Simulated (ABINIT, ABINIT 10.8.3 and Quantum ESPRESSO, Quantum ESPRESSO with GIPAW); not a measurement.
## NMR shieldings of LiH in space group Fm-3m by two methods

How well do two plane-wave methods agree on the shieldings of LiH in space group Fm-3m?

Main program and level: ABINIT 10.8.3 and Quantum ESPRESSO with GIPAW; DFT, plane-wave PAW; levels as the steps name them.

The database entry behind the starting cell differs from later determinations by our own check (the deuteride, about 0.2 % short), so it need not match the best structure at ambient conditions.

## (1) The starting structure

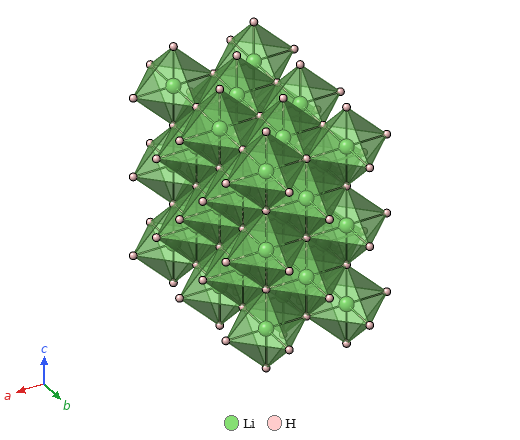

Start, viewed from a free direction; lithium green, hydrogen pink. 1×2×2 cells are drawn. This picture shows the conventional cell, with its axes. Some periodic images of atoms are drawn too.

## (2) GIPAW: ground state

GIPAW goes first: it uses the crystal's symmetry and gives all sites in one run.

A patched development version of Quantum ESPRESSO; PAW files made with ld1.x from the pslibrary 1.0.0 recipes.

The input, scf.in:

```
&control
  calculation = 'scf'
  prefix = 'x'
  outdir = './tmp/'
  pseudo_dir = './'
/
&system
  ibrav = 0
  nat = 2
  ntyp = 2
  ecutwfc = 55
  ecutrho = 330
  nbnd = 4
/
&electrons
  conv_thr = 1.0d-10
  mixing_beta = 0.7
  electron_maxstep = 100
/
ATOMIC_SPECIES
  Li 6.940 Li.pbe-sl-kjpaw_psl.1.0.0-gipaw.UPF
  H 1.008 H.pbe-kjpaw_psl.1.0.0-gipaw.UPF
CELL_PARAMETERS angstrom
  0.00000000 2.03675000 2.03675000
  2.03675000 0.00000000 2.03675000
  2.03675000 2.03675000 0.00000000
ATOMIC_POSITIONS crystal
  Li 0.00000000 0.00000000 0.00000000
  H 0.50000000 0.50000000 0.50000000
K_POINTS automatic
  11 11 11 0 0 0
```

Started as:

```
> mpirun -np 4 pw.x -nk 4 -in scf.in > scf.out
```

Numbers of over 12 decimals in the logs are rounded to 6 here.

The log of the run:

```text
using ibrav=0 with symmetry is DISCOURAGED, use correct ibrav instead

     bravais-lattice index     =            0
     lattice parameter (alat)  =       5.4432  a.u.
     unit-cell volume          =     114.0354 (a.u.)^3
     number of atoms/cell      =            2
     number of atomic types    =            2
     number of electrons       =         4.00
     number of Kohn-Sham states=            4
     kinetic-energy cutoff     =      55.0000  Ry
     charge density cutoff     =     330.0000  Ry
     scf convergence threshold =      1.0E-10
     mixing beta               =       0.7000
     number of iterations used =            8  plain     mixing
     Exchange-correlation= SLA-PW-PBX-PBC
                           (   1   4   3   4   0   0   0)
[...]
Li                3.00     6.94000     Li( 1.00)
     H                 1.00     1.00800     H ( 1.00)

     48 Sym. Ops., with inversion, found
[...]
number of k points=    56
[...]
Dense  grid:    11575 G-vectors     FFT dimensions: (  32,  32,  32)

     Smooth grid:     6231 G-vectors     FFT dimensions: (  25,  25,  25)

     Initial potential from superposition of free atoms

     starting charge       3.9954, renormalised to       4.0000
     Starting wfcs are    6 randomized atomic wfcs

     Self-consistent Calculation

     iteration #  1     ecut=    55.00 Ry     beta= 0.70
     Davidson diagonalization with overlap
     ethr =  1.00E-02,  avg # of iterations =  2.6

     total energy              =     -16.26341934 Ry
     estimated scf accuracy    <       0.05313300 Ry

     iteration #  2     ecut=    55.00 Ry     beta= 0.70
     Davidson diagonalization with overlap
     ethr =  1.33E-03,  avg # of iterations =  1.9

     total energy              =     -16.27065561 Ry
     estimated scf accuracy    <       0.00014936 Ry

     iteration #  3     ecut=    55.00 Ry     beta= 0.70
     Davidson diagonalization with overlap
     ethr =  3.73E-06,  avg # of iterations =  7.0

     total energy              =     -16.27141020 Ry
     estimated scf accuracy    <       0.00004163 Ry

     iteration #  4     ecut=    55.00 Ry     beta= 0.70
     Davidson diagonalization with overlap
     ethr =  1.04E-06,  avg # of iterations =  1.2

     total energy              =     -16.27141723 Ry
     estimated scf accuracy    <       0.00000449 Ry

     iteration #  5     ecut=    55.00 Ry     beta= 0.70
     Davidson diagonalization with overlap
     ethr =  1.12E-07,  avg # of iterations =  2.9

     total energy              =     -16.27141891 Ry
     estimated scf accuracy    <       0.00000033 Ry

     iteration #  6     ecut=    55.00 Ry     beta= 0.70
     Davidson diagonalization with overlap
     ethr =  8.13E-09,  avg # of iterations =  2.4

     total energy              =     -16.27141900 Ry
     estimated scf accuracy    <          3.3E-09 Ry

     iteration #  7     ecut=    55.00 Ry     beta= 0.70
     Davidson diagonalization with overlap
     ethr =  8.30E-11,  avg # of iterations =  4.1

     The highest empty levels of an scf can be off by 1 eV or more

     End of self-consistent calculation
     [one-electron energies left out]

     highest occupied, lowest unoccupied level (ev):     0.3180    3.5204

!    total energy              =     -16.27141900 Ry
     total all-electron energy =       -16.271422 Ry
     estimated scf accuracy    <          2.7E-11 Ry

     The total energy is the sum of the following terms:
     one-electron contribution =      -8.96935855 Ry
     hartree contribution      =       3.77518323 Ry
     xc contribution           =      -4.36063487 Ry
     ewald contribution        =      -6.80545381 Ry
     one-center paw contrib.   =       0.08884499 Ry

     convergence has been achieved in   7 iterations
[...]
JOB DONE.
```

Run time: 1.7 s. Hardware: 4 MPI ranks of Arm Neoverse V1, shared host; peak memory 0.21 GiB.

## (3) GIPAW: response

The input, nmr.in:

```
&inputgipaw
  job = 'nmr'
  prefix = 'x'
  tmp_dir = './tmp/'
  restart_mode = 'from_scratch'
  verbosity = 'low'
  q_gipaw = 0.01
  spline_ps = .true.
  conv_threshold = 1.0d-14
  use_nmr_macroscopic_shape = .false.
  pawproj(1) = .true.
  pawproj(2) = .true.
/
```

Started as:

```
> mpirun -np 4 gipaw.x -in nmr.in > nmr.out
```

The log of the run:

```text
[banner, memory and clock lines left out]
[a note of our patched build left out]

     Parallelizing q-star over 1 images

     IMPORTANT: XC functional enforced from input :
     Exchange-correlation= PBE
                           (   1   4   3   4   0   0   0)
     Any further DFT definition will be discarded
     Please, verify this is what you really want

[...]
projs nearly linearly dependent: l=0  n1,n2= 1, 2  s=  0.99968852
[...]
alpha_pv=     88.5640 eV

     spline_ps is .false., expect some extrapolation errors

     q-space interpolation up to    66.00 Rydberg

     GIPAW job: nmr
     NMR macroscopic correction: no
[...]
Computing the magnetic susceptibility     isolve=0    ethr=  0.1000E-13
     Starting from scratch
     k-point #    1 of    56      pool #  1    cpu time:       0.3
[...]
ATTENTION: ik=  25  ibnd=  3  eigenvalues differ too much!
         9.6833      9.4659
     ATTENTION: ik=  25  ibnd=  3  eigenvalues differ too much!
         9.6833      9.9000
[...]
ATTENTION: ik=  31  ibnd=  3  eigenvalues differ too much!
         6.5063      6.3038
     ATTENTION: ik=  31  ibnd=  3  eigenvalues differ too much!
         6.5063      6.7112
[...]
End of magnetic susceptibility calculation

     f-sum rule (1st term):
            -2.8553          0.0000          0.0000
             0.0000         -2.8553          0.0000
             0.0000          0.0000         -2.8553

     f-sum rule (2nd term):
             0.0225          0.0000         -0.0000
             0.0000          0.0225          0.0000
            -0.0000          0.0000          0.0225

     f-sum rule (should be    -2.8326):
            -2.8328          0.0000          0.0000
             0.0000         -2.8328          0.0000
             0.0000          0.0000         -2.8328

[... susceptibilities left out ...]
     Contributions to the NMR chemical shifts: -------------------------------

     Macroscopic shape contribution in ppm:                    0.00
             0.0000          0.0000          0.0000
             0.0000          0.0000          0.0000
             0.0000          0.0000          0.0000

     Core contribution in ppm:

     Atom  1  Li  pos: (  0.000000  0.000000  0.000000)  core sigma:           0.00
     Atom  2  H   pos: (  0.707107  0.707107  0.707107)  core sigma:           0.00

     Bare contribution in ppm:

     Atom  1  Li  pos: (  0.000000  0.000000  0.000000)  bare sigma:          16.56
[...]
Atom  2  H   pos: (  0.707107  0.707107  0.707107)  bare sigma:          21.87
[...]
Diamagnetic contribution in ppm:

     Atom  1  Li  pos: (  0.000000  0.000000  0.000000)  dia sigma:          70.45
[...]
Atom  2  H   pos: (  0.707107  0.707107  0.707107)  dia sigma:           0.98
[...]
Paramagnetic contribution in ppm:

     Atom  1  Li  pos: (  0.000000  0.000000  0.000000)  para sigma:          -1.82
[...]
Atom  2  H   pos: (  0.707107  0.707107  0.707107)  para sigma:           0.00
[...]
Paramagnetic US occ-occ contribution in ppm:

     Atom  1  Li  pos: (  0.000000  0.000000  0.000000)  para_oo sigma:          -0.00
[...]
Atom  2  H   pos: (  0.707107  0.707107  0.707107)  para_oo sigma:           0.00
[...]
Paramagnetic US L_R Q_R contribution in ppm:

     Atom  1  Li  pos: (  0.000000  0.000000  0.000000)  para_lq sigma:          -0.16
[...]
Atom  2  H   pos: (  0.707107  0.707107  0.707107)  para_lq sigma:           0.00
[...]
Total NMR chemical shifts in ppm: ---------------------------------------
     (adopting the Simpson convention for anisotropy and asymmetry)-----------

     Atom  1  Li  pos: (  0.000000  0.000000  0.000000)  Total sigma:          85.03
[...]
Li      1    anisotropy:     -0.00    eta:    0.0000
[...]
Atom  2  H   pos: (  0.707107  0.707107  0.707107)  Total sigma:          22.85
[...]
H       2    anisotropy:     -0.00    eta:    0.0000
[...]
```

Run time: 18 s. Hardware: 4 MPI ranks; peak memory 0.18 GiB.

## (4) Converse method: dipole on Li1; PBE, zora 0, 32 Ha, 5×5×5 (4 shifts)

A nuclear dipole of one atomic unit is put on one atom. The ground state with the dipole is followed by the k-derivatives of the wave functions, and the induced orbital moment, with its sign turned, is the shielding tensor applied to the dipole's direction; the site's symmetry gives the rest. The dipole breaks time reversal, so the whole zone is sampled. JTH 2.0 datasets hold the cores' Lamb term.

The input, run.abi:

```
ndtset 2
acell 3*1.0 Angstrom
rprim
  0.00000000 2.03675000 2.03675000
  2.03675000 0.00000000 2.03675000
  2.03675000 2.03675000 0.00000000
natom 2
ntypat 2
znucl 3 1
typat 1 2
xred
  0.00000000 0.00000000 0.00000000
  0.50000000 0.50000000 0.50000000
pseudos "Li_PBE_JTH.xml, H_PBE_JTH.xml"
ecut 32
pawecutdg 64
pawovlp -1
kptopt 3
ngkpt 5 5 5
nshiftk 4
shiftk 0.5 0.5 0.5  0.5 0 0  0 0.5 0  0 0 0.5
nband 2
occopt 1
nsym 1
symmorphi 0
istwfk *1
chkprim 0
chksymbreak 0
chksymtnons 0
optforces 0
optstress 0
pawcpxocc 2
usexcnhat 0
paral_atom 0
paral_kgb 0
prtden 0
prteig 0
prtebands 0
prtgsr 0
natnd 1
iatnd 1
atndlist 1 0 0
tolvrs1 1d-14
nstep1 50
rfddk2 1
rfdir2 1 1 1
iscf2 -3
getwfk2 -1
orbmag2 2
tolwfr2 1d-18
nstep2 30
prtwf2 0
```

Started as:

```
> abinit run.abi > log
```

The log of the run:

```text
DATASET    1 : space group P1 (#  1); Bravais aP (primitive triclinic)
[...]
Values of the parameters that define the memory need for DATASET  1.
     intxc =       0    ionmov =       0      iscf =      17    lmnmax =       9
     lnmax =       5     mgfft =      30  mpssoang =       2    mqgrid =    3001
     natom =       2  nloc_mem =       2    nspden =       1   nspinor =       1
    nsppol =       1      nsym =       1    n1xccc =       1    ntypat =       2
    occopt =       1   xclevel =       2
       mpw =         995          nfft =       27000          nkpt =         500
 PAW method is used; the additional fine FFT grid is defined by:
   mgfftf=        40    nfftf =     64000
[...]
DATASET    2 : space group P1 (#  1); Bravais aP (primitive triclinic)
[...]
Values of the parameters that define the memory need for DATASET  2 (RF).
     intxc =       0      iscf =      -3    lmnmax =       9     lnmax =       5
     mgfft =      30  mpssoang =       2    mqgrid =    3001     natom =       2
  nloc_mem =       2    nspden =       1   nspinor =       1    nsppol =       1
      nsym =       1    n1xccc =       1    ntypat =       2    occopt =       1
   xclevel =       2
      nfft =       27000          nkpt =         500
[...]
acell      1.8897261259E+00  1.8897261259E+00  1.8897261259E+00 Bohr
              amu      6.94100000E+00  1.00794000E+00
         atndlist      1.0000000000E+00  0.0000000000E+00  0.0000000000E+00
[...]
ecut      3.20000000E+01 Hartree
           getwfk1          0
           getwfk2         -1
            iatnd        1    0
             iscf1         17
             iscf2         -3
              ixc     -101130
           jdtset        1    2
     [kpt list left out]
           kptopt           3
         kptrlatt        5   -5    5     -5    5    5     -5   -5    5
[...]
natnd           1
            natom           2
            nband           2
           ndtset           2
            ngfft          30      30      30
          ngfftdg          40      40      40
             nkpt         500
            nstep1         50
            nstep2         30
             nsym           1
           ntypat           2
        nucdipmom      1.0000000000E+00  0.0000000000E+00  0.0000000000E+00
[...]
occ      2.000000  2.000000
[...]
optforces           0
        optstress           0
           orbmag1          0
           orbmag2          2
        pawcpxocc           2
        pawecutdg      6.40000000E+01 Hartree
          pawovlp     -1.0000000000E+00
[...]
rfddk1          0
            rfddk2          1
            rprim      0.0000000000E+00  2.0367500000E+00  2.0367500000E+00
[...]
shiftk      5.00000000E-01  5.00000000E-01  5.00000000E-01
          spgroup           1
        symmorphi           0
           tolvrs1     1.00000000E-14
           tolvrs2     0.00000000E+00
           tolwfr1     0.00000000E+00
           tolwfr2     1.00000000E-18
            typat      1  2
        usexcnhat           0
           useylm           1
     [wtk list left out]
[...]
xred      0.0000000000E+00  0.0000000000E+00  0.0000000000E+00
[...]
znucl        3.00000    1.00000
[...]
dimensions: {natom: 2, nkpt: 500, mband: 2, nsppol: 1, nspinor: 1, nspden: 1, mpw: 995, }
cutoff_energies: {ecut:  32.0, pawecutdg:  64.0, }
electrons: {nelect:   4.00000000E+00, charge:   0.00000000E+00, occopt:   1.00000000E+00, tsmear:   1.00000000E-02, }
[...]
Unit cell volume ucvol=  1.1403542E+02 bohr^3
[...]
Coarse grid specifications (used for wave-functions):
[...]
Fine grid specifications (used for densities):
[...]
2.40887065E+01                                ecore*ucvol(ha*bohr**3)
[...]
solver: {iscf: 17, nstep: 50, nline: 4, wfoptalg: 10, }
tolerances: {tolvrs: 1.00E-14, }
[...]
ETOT  1  -7.907530    -7.908E+00 5.807E+00 1.043E+00
 ETOT  2  -8.141138    -2.336E-01 8.573E-02 3.220E+00
 ETOT  3  -8.146990    -5.852E-03 1.637E-04 6.535E+00
 ETOT  4  -8.136334     1.066E-02 1.066E-03 4.657E-01
 ETOT  5  -8.135646     6.879E-04 3.301E-04 1.233E-02
 ETOT  6  -8.135628     1.811E-05 4.459E-06 4.190E-05
 ETOT  7  -8.135628    -3.007E-07 1.598E-08 3.139E-05
 ETOT  8  -8.135628     3.910E-08 2.831E-09 2.896E-07
 ETOT  9  -8.135628    -5.990E-10 1.290E-11 2.301E-08
 ETOT 10  -8.135628    -2.252E-11 8.401E-13 3.820E-10
 ETOT 11  -8.135628    -6.217E-14 4.331E-15 3.031E-11
 ETOT 12  -8.135628    -6.395E-14 1.664E-14 8.980E-13
 ETOT 13  -8.135628     2.665E-14 1.854E-17 2.539E-13
 ETOT 14  -8.135628    -1.421E-14 1.501E-17 2.916E-15

 At SCF step   14       nres2   =  2.92E-15 < tolvrs=  1.00E-14 =>converged.
[...]
comment   : Summary of ground state results
[...]
etotal    :  -8.13562827E+00
entropy   :   0.00000000E+00
fermie    :  -5.34135632E-02

 Integrated electronic density in atomic spheres:
[...]
----iterations are completed or convergence reached----
[...]
f-sum rule ratio=    7.1618928705E-01
 Expectation of eigenvalue derivatives (hartree) for nkpt= 500  k points:
  (in case of degenerate eigenvalues, averaged derivative)
 [levels by k-point left out]

 Nine components of 2nd-order total energy (hartree) are
 1,2,3: 0th-order hamiltonian combined with 1st-order wavefunctions
     kin0=   9.01953079E+00 eigvalue=   2.86686500E+00  local=  -4.40399481E+00  nclr dpl0=  -8.12661809E-09
 4,5,6: 1st-order hamiltonian combined with 1st and 0th-order wfs
     kin1=  -1.14515856E+01  Hartree=   0.00000000E+00     xc=   0.00000000E+00  nclr dpl1=  -7.38941958E-12
 7,8,9: eventually, occupation + non-local contributions
    edocc=   0.00000000E+00     enl0=  -4.39447114E-01   enl1=  -2.64393479E+00
 10: eventually, PAW "on-site" Hxc contribution: epaw1=   0.00000000E+00
 1-10 gives the relaxation energy (to be shifted if some occ is /=2.0)
   erelax=  -7.05256651E+00
 11 Contribution from 1st-order change of wavefunctions overlap
 eovl1 =  -4.80633047E-03
  No Ewald or frozen-wf contrib.: the relaxation energy is the total one
 2DEtotal=   -0.7052566513E+01 Ha. Also 2DEtotal=   -0.191910111419E+03 eV
    (  non-var. 2DEtotal :   -7.0525665130E+00 Ha)
[...]
symkpt : not enough symmetry to change the number of k points.

 Initialisation of the first-order wave-functions :
  ireadwf=   0
[...]
solver: {iscf: -3, nstep: 30, nline: 4, wfoptalg: 10, }
tolerances: {tolwfr: 1.00E-18, }
[...]
ETOT  2  -7.052566     -1.470E-03 4.232E-05 0.000E+00
 ETOT  3  -7.052567     -8.365E-07 3.079E-08 0.000E+00
 ETOT  4  -7.052567     -8.684E-10 3.783E-11 0.000E+00
 ETOT  5  -7.052567     -1.289E-12 8.803E-14 0.000E+00
 ETOT  6  -7.052567      1.776E-14 1.133E-16 0.000E+00
 ETOT  7  -7.052567     -3.109E-14 9.975E-19 0.000E+00

 At SCF step    7   max residual=  9.98E-19 < tolwfr=  1.00E-18 =>converged.
[...]
----iterations are completed or convergence reached----
[...]
f-sum rule ratio=    7.1618928705E-01
 Expectation of eigenvalue derivatives (hartree) for nkpt= 500  k points:
  (in case of degenerate eigenvalues, averaged derivative)
 [levels by k-point left out]

 Nine components of 2nd-order total energy (hartree) are
 1,2,3: 0th-order hamiltonian combined with 1st-order wavefunctions
     kin0=   9.01953079E+00 eigvalue=   2.86686500E+00  local=  -4.40399481E+00  nclr dpl0=  -8.12661810E-09
 4,5,6: 1st-order hamiltonian combined with 1st and 0th-order wfs
     kin1=  -1.14515856E+01  Hartree=   0.00000000E+00     xc=   0.00000000E+00  nclr dpl1=  -7.38939552E-12
 7,8,9: eventually, occupation + non-local contributions
    edocc=   0.00000000E+00     enl0=  -4.39447114E-01   enl1=  -2.64393479E+00
 10: eventually, PAW "on-site" Hxc contribution: epaw1=   0.00000000E+00
 1-10 gives the relaxation energy (to be shifted if some occ is /=2.0)
   erelax=  -7.05256651E+00
 11 Contribution from 1st-order change of wavefunctions overlap
 eovl1 =  -4.80633047E-03
  No Ewald or frozen-wf contrib.: the relaxation energy is the total one
 2DEtotal=   -0.7052566513E+01 Ha. Also 2DEtotal=   -0.191910111421E+03 eV
    (  non-var. 2DEtotal :   -7.0525665131E+00 Ha)
[...]
symkpt : not enough symmetry to change the number of k points.

 Initialisation of the first-order wave-functions :
  ireadwf=   0
[...]
solver: {iscf: -3, nstep: 30, nline: 4, wfoptalg: 10, }
tolerances: {tolwfr: 1.00E-18, }
[...]
ETOT  2  -7.052566     -1.470E-03 4.232E-05 0.000E+00
 ETOT  3  -7.052567     -8.365E-07 3.079E-08 0.000E+00
 ETOT  4  -7.052567     -8.684E-10 3.783E-11 0.000E+00
 ETOT  5  -7.052567     -1.259E-12 8.803E-14 0.000E+00
 ETOT  6  -7.052567     -1.066E-14 1.133E-16 0.000E+00
 ETOT  7  -7.052567     -2.043E-14 9.975E-19 0.000E+00

 At SCF step    7   max residual=  9.98E-19 < tolwfr=  1.00E-18 =>converged.
[...]
----iterations are completed or convergence reached----
[...]
f-sum rule ratio=    7.1618928707E-01
 Expectation of eigenvalue derivatives (hartree) for nkpt= 500  k points:
  (in case of degenerate eigenvalues, averaged derivative)
 [levels by k-point left out]

 Nine components of 2nd-order total energy (hartree) are
 1,2,3: 0th-order hamiltonian combined with 1st-order wavefunctions
     kin0=   9.01953079E+00 eigvalue=   2.86686500E+00  local=  -4.40399481E+00  nclr dpl0=  -8.12661810E-09
 4,5,6: 1st-order hamiltonian combined with 1st and 0th-order wfs
     kin1=  -1.14515856E+01  Hartree=   0.00000000E+00     xc=   0.00000000E+00  nclr dpl1=  -7.38939222E-12
 7,8,9: eventually, occupation + non-local contributions
    edocc=   0.00000000E+00     enl0=  -4.39447114E-01   enl1=  -2.64393479E+00
 10: eventually, PAW "on-site" Hxc contribution: epaw1=   0.00000000E+00
 1-10 gives the relaxation energy (to be shifted if some occ is /=2.0)
   erelax=  -7.05256651E+00
 11 Contribution from 1st-order change of wavefunctions overlap
 eovl1 =  -4.80633047E-03
  No Ewald or frozen-wf contrib.: the relaxation energy is the total one
 2DEtotal=   -0.7052566513E+01 Ha. Also 2DEtotal=   -0.191910111423E+03 eV
    (  non-var. 2DEtotal :   -7.0525665132E+00 Ha)
[...]
Orbital magnetic moment computed with DFPT derivative wavefunctions

 Orbital magnetic moment, Cartesian directions :
 -8.42986984E-05 -8.14013424E-14 -4.66127270E-14

 Chern vector, Cartesian directions :
  1.03293490E-07  1.32113847E-15 -3.08654889E-15

 Orbital magnetic moment, term-by-term breakdown :
     rho(1) CC :  -2.78150788E-05 -2.94766461E-14  2.77452544E-14
    rho(1) VV1 :  -5.31067415E-07  1.87426775E-15 -1.47954558E-15
    rho(1) VV2 :   2.91775899E-08 -2.00036816E-17 -2.12812470E-17
     rho(0) NL :   1.32353216E-05 -5.49685642E-14 -7.37565950E-14
   <L_R> terms :   1.60045527E-07  1.18959372E-15  8.99448056E-16
 <A0.An> terms :  -6.93770969E-05  1.00827889E-20 -7.61631713E-21
    Lamb terms :   0.00000000E+00  0.00000000E+00  0.00000000E+00
 Chern vector, term-by-term breakdown :
  Ch CC :   1.07940421E-07  1.33753427E-15 -3.09149031E-15
 Ch vv1 :  -4.64693141E-09 -1.63957965E-17  4.94141882E-18
 Ch vv2 :  -2.58493941E-26 -1.06343968E-25  1.52402508E-25
[...]
---- first-order wavefunction calculations are completed ----

 respfn : d/dk was computed, but no 2DTE, so no DDB output.

== END DATASET(S) ==
```

Along the dipole the shielding is 84.3 ppm. The Chern vector, which should vanish, has length 1.0e-07.

(Part 1 of 2 ends here.)

[Banner, clock, file and dataset-listing lines were taken out of the logs.]

[Logs are printed without paths, hosts, clocks, repeated set-up lines and the standing remarks that a program may print on its own settings, such as how far it seeks lower states.]

[Hosts, paths, dates, database ids (printed as entryN), source tags and the programs' standing remarks are cut or masked in the printed files.]

[This study's Quantum ESPRESSO runs used a patched development version (8.0dev).]
